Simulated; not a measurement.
# Which line is the isotropic one? ³¹P in LiFePO₄

LiFePO₄, orthorhombic, space group Pnma (No. 62). Each Fe ion has spin 2; the little of its spin density that sits at the other nuclei shifts their NMR lines. That density was computed with PBEsol (U = 4 eV on Fe), relaxed atoms and all moments parallel, and scaled down to the polarisation that a field gives above the ordering temperature, as S(S + 1)/(T − θ), with θ set to zero, which leaves the size of the shifts rough. The spread of the sidebands comes from the dipole fields of the ions. The spectra are drawn for 9.4 T (162.2 MHz) and 320 K, with lines of a set width; real ones are often much broader and then run together.

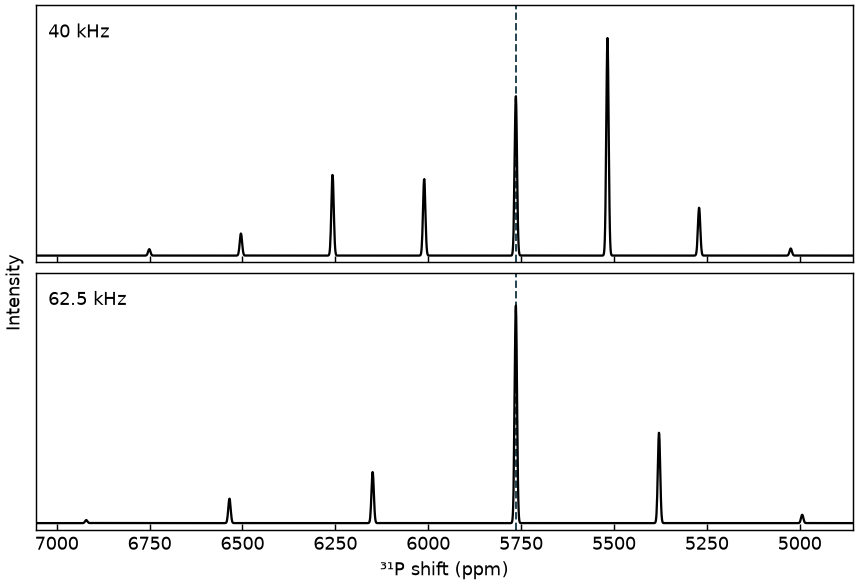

The isotropic line stands at 5764 ppm (dashed) in both spectra. All others are sidebands, 247 ppm apart at 40 kHz and 385 ppm at 62.5 kHz, so they move when the rate changes and give themselves away. At 40 kHz a sideband is even stronger than the isotropic line. Measured: 3800 ppm for ³¹P at 298 K (6190 ppm here), in “Multinuclear NMR Studies of Ion Mobility Pathways in Cathode Materials for Lithium Ion Batteries” (Davis, Ph.D. Thesis, McMaster University, 2011). Orbital shifts and those from an anisotropic g aren't included. The moment is taken as spin alone, though Fe in this state can carry an orbital part.

Run time: 75 s on 4 threads of Arm Neoverse V1, shared host (SCF and fields at the nuclei, PBEsol+U, spin-polarised, LiFePO4, 28 atoms, k-mesh 2×4×5, cutoff 420 eV).
